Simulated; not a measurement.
## Single-point calculation of C2H3Si

System: C2H3Si, multiplicity 2, SMILES [C]#[Si]C.
Method: UHF-CCSD(T), frozen core/def2-TZVPP.

The geometry is a minimum found at another level. The geometry comes from this level: PBE0-D4/def2-TZVP.

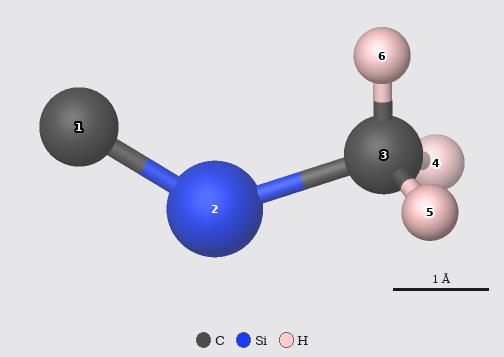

Fig. 1: The structure (ball-and-stick view, seen at a tilt; atoms are numbered from 1 in the order of the input). Bond lengths as drawn: C–H 1.09 Å and C–Si 1.68 to 1.88 Å.

Key numbers:

| quantity | value |
| --- | --- |
| outcome | converged |
| total energy | −9978.4578 eV |
| mean-field energy | −9966.7831 eV |
| CCSD correlation | −11.0279 eV |
| (T) correction | −0.6468 eV |
| T1 diagnostic | 0.083 |
| ⟨S²⟩ | 2.081 |
| SCF solution under orbital rotations | stable |
| hardware | 2 threads of Arm Neoverse V2, 23 GiB of memory available, shared host |
| wall time | 47 s (CPU time 91 s) |
| peak memory | 1.9 GiB |

⟨S²⟩ is 2.08 against 0.75 for a pure state: the solution is spin-contaminated.

Input:
```yaml
crystal:
  periodic: [false, false, false]
  atoms:
    - {symbol: C, position_ang: [0.274689, -2.203198, 1.278214]}
    - {symbol: Si, position_ang: [0.176054, -1.262250, -0.115052]}
    - {symbol: C, position_ang: [-0.075902, 0.596104, -0.272396]}
    - {symbol: H, position_ang: [-0.987414, 0.804349, -0.834199]}
    - {symbol: H, position_ang: [0.773776, 1.047222, -0.786576]}
    - {symbol: H, position_ang: [-0.161213, 1.017782, 0.729999]}
basis:
  gaussian: {orbitals: def2-TZVPP}
magnetization: {spin_polarized: true, initial_magnetization: 1}
correlation: {method: ccsd_t}
scf: {omitted_lower_state_checks: [cluster_reference]}
```

Command:
```bash
dft run in.yaml --threads 2 --pin off --events-out ev --progress --plain --max-ram 4352MiB
```

Log:
```
Functional definition: HF
  name "HF"
  cite "Fock, Z. Phys. 61, 126 (1930) doi:10.1007/BF01340294"
  parent pbe
  exchange = exact_x
  correlation = 0
these checks for a lower state are left out or cut short: cluster_reference
856 factors; integrals over basis functions are off by at most 9.7e-4 eV
mean field evaluation 1: about -9962.7245 eV, gradient 2.0e1 eV
mean field evaluation 2: about -9962.7294 eV, gradient 2.0e1 eV
mean field evaluation 4: about -9965.1389 eV, gradient 4.2e0 eV
mean field evaluation 8: about -9965.5089 eV, gradient 1.2e0 eV
mean field evaluation 16: about -9966.1791 eV, gradient 1.7e-3 eV
mean field evaluation 32: about -9966.7831 eV, gradient 1.5e-6 eV
mean field evaluation 64: about -9966.0095 eV, gradient 9.3e-1 eV
mean field evaluation 96: about -9966.1271 eV, gradient 3.0e-1 eV
mean field evaluation 128: about -9965.1335 eV, gradient 4.2e0 eV
mean field evaluation 160: about -9965.5641 eV, gradient 2.4e-4 eV
mean field -9966.78313746 eV, -366.2725245734 hartree, gradient 7.3e-6 eV, S^2 2.081027; 10 other end points of the search recorded, 0 dependent functions left out
7 core orbitals not correlated: weight in the atoms' cores, before any rotation towards them, 1.000 or more for the frozen orbitals, at most 0.000 for the correlated occupied ones
reference -9966.78313746 eV, -366.2725245734 hartree; 8, 7 occupied and 131, 132 virtual orbitals, 856 factors
second order -9.38030450 eV of doubles, -0.00000000 eV of singles
cycle   1  -10.07463514 eV  change   -6.9e-1 eV  update   1.1e-1
cycle   2  -10.53198760 eV  change   -4.6e-1 eV  update   6.0e-2
cycle   3  -10.73525450 eV  change   -2.0e-1 eV  update   4.8e-2
cycle   4  -10.87171010 eV  change   -1.4e-1 eV  update   3.2e-2
cycle   5  -10.93607881 eV  change   -6.4e-2 eV  update   1.8e-2
cycle   6  -10.98422872 eV  change   -4.8e-2 eV  update   1.2e-2
cycle   7  -11.00984173 eV  change   -2.6e-2 eV  update   7.4e-3
cycle   8  -11.02214941 eV  change   -1.2e-2 eV  update   4.4e-3
cycle   9  -11.02554972 eV  change   -3.4e-3 eV  update   2.6e-3
cycle  10  -11.02807532 eV  change   -2.5e-3 eV  update   1.3e-3
cycle  11  -11.02837383 eV  change   -3.0e-4 eV  update   5.8e-4
cycle  12  -11.02797213 eV  change    4.0e-4 eV  update   3.0e-4
cycle  13  -11.02800596 eV  change   -3.4e-5 eV  update   1.8e-4
cycle  14  -11.02795117 eV  change    5.5e-5 eV  update   9.5e-5
cycle  15  -11.02801334 eV  change   -6.2e-5 eV  update   5.4e-5
cycle  16  -11.02802804 eV  change   -1.5e-5 eV  update   3.6e-5
cycle  17  -11.02801246 eV  change    1.6e-5 eV  update   2.4e-5
cycle  18  -11.02797863 eV  change    3.4e-5 eV  update   1.4e-5
cycle  19  -11.02794505 eV  change    3.4e-5 eV  update   7.5e-6
cycle  20  -11.02793342 eV  change    1.2e-5 eV  update   3.5e-6
cycle  21  -11.02792582 eV  change    7.6e-6 eV  update   2.1e-6
```

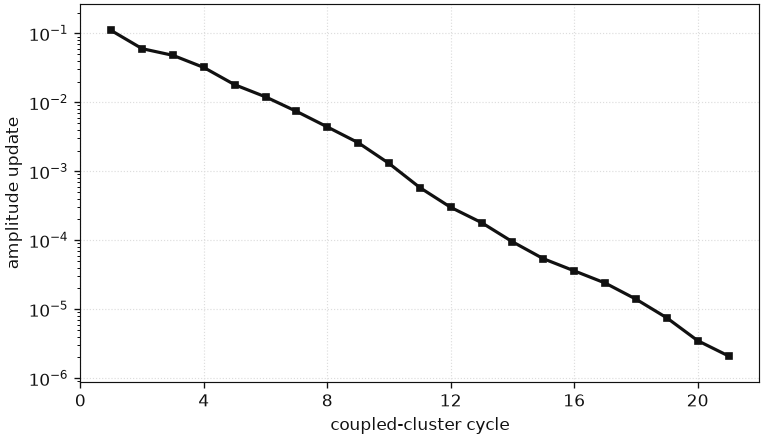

Fig. 2: Convergence of the coupled-cluster equations: amplitude update against the coupled-cluster cycle. The residual falls at every step.

```
perturbative correction -0.64675167 eV, -0.0237676854 hartree
Total energy: -9978.45781494 eV, -366.7015610576 hartree
Checks for a lower state left out: cluster_reference
```
